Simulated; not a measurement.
## A series of single points on BN

System: BN (R3m, 2 atoms in the cell).
Method: DFT PBE+D3(BJ), scalar-relativistic, plane waves, PAW, PAW set soft_1, no spin polarisation.

The 7 runs differ only in the geometry, by a strain of the cell at fixed fractional positions. Against run 4, the strain is εzz = η. The structure derives from a Materials Project entry.

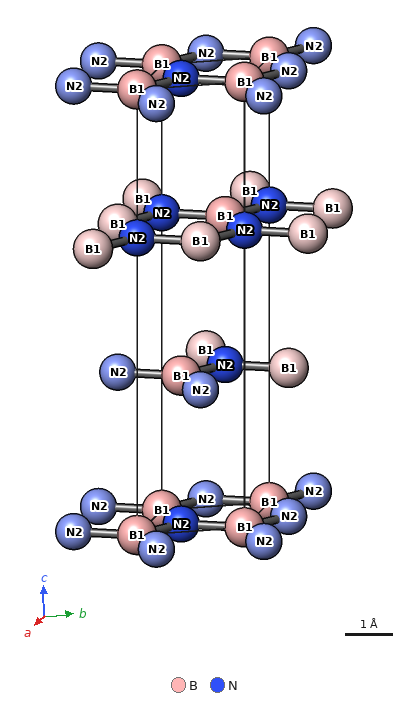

Figure 1. The structure of run 4 (ball-and-stick view of the cell 3 times as large as that of the calculation, set on its symmetry axes, seen slightly off an axis; neighbours outside the cell are drawn fainter; atoms are numbered from 1 in the order of the input).

### Input of run 4
```yaml
crystal:
  lattice:
    - [1.21525, 0.7016249146, 3.2955578494]
    - [-1.21525, 0.7016249146, 3.2955578494]
    - [0.0, -1.4032498293, 3.2955578494]
  atoms:
    - { symbol: B, position: [0.9996948958, 0.9996948958, 0.9996948958] }
    - { symbol: "N", position: [0.3327381042, 0.3327381042, 0.3327381042] }
basis:
  ecutwfc: 520.0
kpoints:
  mp_grid: { grid: [12, 12, 12] }
hamiltonian:
  xc: pbe
  pseudopotentials: { kind: paw, paw: { folder: soft_1 } }
  dispersion: d3bj
scf:
  occupations: { method: gaussian, width: 0.05 }
output:
  forces: true
  stress: true
  eigenvalues: true
```

Command:
```bash
dft run input.yaml --threads 1 --pin off --max-ram 2048MiB --backend cpu --events-out ev --progress --plain --runs-dir out
```

Lattice vectors (Å) and fractional positions of run 4:
```
   1.215250    0.701625    3.295558
  -1.215250    0.701625    3.295558
   0.000000   -1.403250    3.295558
B   0.999695  0.999695  0.999695
N   0.332738  0.332738  0.332738
```

Run 5 differs from it as follows:
```diff
-    - [1.21525, 0.7016249146, 3.2955578494]
-    - [-1.21525, 0.7016249146, 3.2955578494]
-    - [0.0, -1.4032498293, 3.2955578494]
+    - [1.21525, 0.7016249146, 3.3944333333]
+    - [-1.21525, 0.7016249146, 3.3944333333]
+    - [0.0, -1.4032498293, 3.3944333333]
```

### Results, with one run withheld

| run | strain parameter η (%) | free energy per atom, from the lowest run given (meV) | pressure (GPa) | gap on the mesh (eV) |
| --- | --- | --- | --- | --- |
| 1 | −8.9997 | 8.97 | 29.17 | 4.10 |
| 2 | −5.9997 | 3.16 | 27.58 | 4.22 |
| 3 | −2.9997 | 0.48 | 26.28 | 4.34 |
| 4 | 0.0000 | 0.00 | 25.19 | 4.40 |
| 5 | 3.0003 | ? | ? | ? |
| 6 | 6.0003 | 3.02 | 23.48 | 4.51 |
| 7 | 9.0003 | 5.63 | 22.78 | 4.56 |

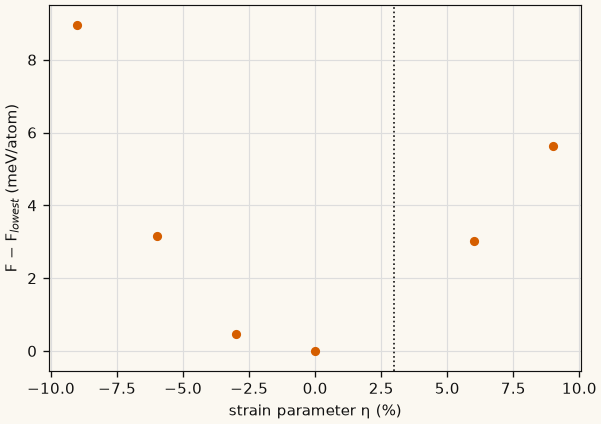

Figure 2. Free energy per atom of the runs given; the dotted line marks run 5.

What should run 5 give?

A cubic polynomial in the coordinate, fitted to the 6 runs given, misses them by at most 0.10 meV per atom. With x = η + 0.4998, it reads F = −0.12297 + 0.031419 x + 0.09642 x² − 0.0038312 x³ (meV per atom). At run 5 it gives 1.00 meV per atom, and the run itself gives 1.02. The fit has its minimum at η = −0.6612 %. The gap on the mesh goes, without turning, from 4.10 eV in run 1 to 4.56 eV in run 7; run 5 has 4.46 eV. These are gaps of this functional on this mesh, which can miss the band edges; they aren't the measured gap.

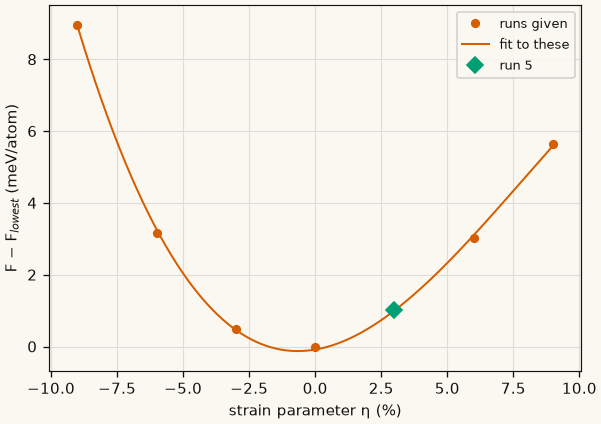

Figure 3. The fit and the withheld run.

### Output, shortened to warnings, some set-up lines, iterations and results (run 5)
```
Basis set: ecut = 520 eV, 469 PW (Γ), FFT grids on a1−a3, a2−a3, a3, exchange–correlation on 40×40×60 points (8 copies of the dense FFT grid, shifted against one another)
Symmetry: 6 space group operations
k-points: 189 of 1728 (time reversal used)
Initial density: superposition of atomic densities (chi_scale 0.1, normalization cell, long waves kept (reshape's long-wave potential 0.01 eV rms))
[...]
SCF iter   1: F=—  HF=-544.245769 eV  |F-HF|=—  |Δ(HF+E_count)|=         —  Δρ=1.62e-1  dr2=4.48e0  ethr=3.10e-3  ⟨swp⟩=4.5  Hψ=10355  notcnv=0
SCF iter   2: F=—  HF=-542.708447 eV  |F-HF|=—  |Δ(HF+E_count)|=    1.54e0  Δρ=7.15e-2  dr2=4.64e-1  ethr=3.10e-3  ⟨swp⟩=3.0  Hψ=5191  notcnv=0
SCF iter   3: F=—  HF=-542.583473 eV  |F-HF|=—  |Δ(HF+E_count)|=   1.25e-1  Δρ=2.36e-2  dr2=5.41e-2  ethr=3.10e-3  ⟨swp⟩=2.3  Hψ=3539  notcnv=0
SCF iter   4: F=—  HF=-542.577951 eV  |F-HF|=—  |Δ(HF+E_count)|=   5.52e-3  Δρ=1.03e-2  dr2=1.08e-2  ethr=6.76e-4  ⟨swp⟩=1.8  Hψ=2540  notcnv=0
SCF iter   5: F=—  HF=-542.576613 eV  |F-HF|=—  |Δ(HF+E_count)|=   1.34e-3  Δρ=2.05e-3  dr2=4.30e-4  ethr=1.34e-4  ⟨swp⟩=3.0  Hψ=3010  notcnv=0
SCF iter   6: F=—  HF=-542.576601 eV  |F-HF|=—  |Δ(HF+E_count)|=   1.26e-5  Δρ=2.62e-4  dr2=7.28e-6  ethr=5.37e-6  ⟨swp⟩=2.0  Hψ=2247  notcnv=0
SCF iter   7: F=—  HF=-542.576599 eV  |F-HF|=—  |Δ(HF+E_count)|=   2.13e-6  Δρ=1.47e-5  dr2=2.62e-8  ethr=1.25e-9  ⟨swp⟩=4.2  Hψ=9302  notcnv=0
SCF iter   8: F=-542.576599 eV  HF=-542.576599 eV  |F-HF|=7.33e-11  |Δ(HF+E_count)|=  8.71e-11  Δρ=1.46e-6  dr2=3.46e-10  ethr=3.27e-10  ⟨swp⟩=2.0  Hψ=4972  notcnv=0
SCF 1 converged in 8 iterations: F = -542.576599 eV  dr2 = 3.46e-10
SCF converged after 8 iterations
Free energy (F): -542.576599 eV
Harris-Foulkes:  -542.576599 eV  (|F-HF|=7.33e-11)
Internal energy: -542.576599 eV  (E = F + TS)
E sigma→0 (E₀):  -542.576599 eV
Fermi energy:    7.255329 eV
--- Per-component energies (eV) ---
  E_band       = -18.421304
  E_kinetic    = 186.017650
  E_local      = -351.314039  (includes V_loc(G=0)·N_el)
  E_nonlocal   = 43.791481
  E_hartree    = 121.209163
  E_xc         = -93.095802
  E_vxc        = -114.884107  (∫ρ·V_xc dr)
  E_paw        = -207.625900  (= ΣΔE_a)
  E_vpaw       = -24.450526  (= ΣTr[D̂ρ^β])
  E_aug_tail   = -0.000043  (compensation charges beyond the density's cutoff)
  E_ewald      = -241.267692
  E_disp       = -0.291417  (pairwise vdW)
  E_smearing   = -0.000000  (= −TS)
  E_closure    = -0.000000  (closes the sum)
  Σ components = -542.576599   (vs F -542.576599, Δ=0.00e0)
--- Forces (eV/Å), atoms counted from 1 ---
  atom   1  B     -0.00000000     0.00000000    -0.01423408
  atom   2  N      0.00000000    -0.00000000     0.01428837
  max |Σ_I F_I| component: 5.43e-5 eV/Å
--- Stress (GPa, compression-positive) ---
       36.914855      -0.000000      -0.000000
       -0.000000      36.914855       0.000000
       -0.000000       0.000000      -1.003479
  P = ⅓ Tr σ = 24.2754 GPa (242.754 kbar)
```

Time and hardware: 7 timed runs behind this (PBE+D3(BJ) single point; inputs of 2 atoms) needed 3.3 to 4.1 s of wall time each (median 3.9 s), on one thread of Intel Xeon Platinum 8375C (Ice Lake). The hosts were shared, so the times are rough. The program was a development build.
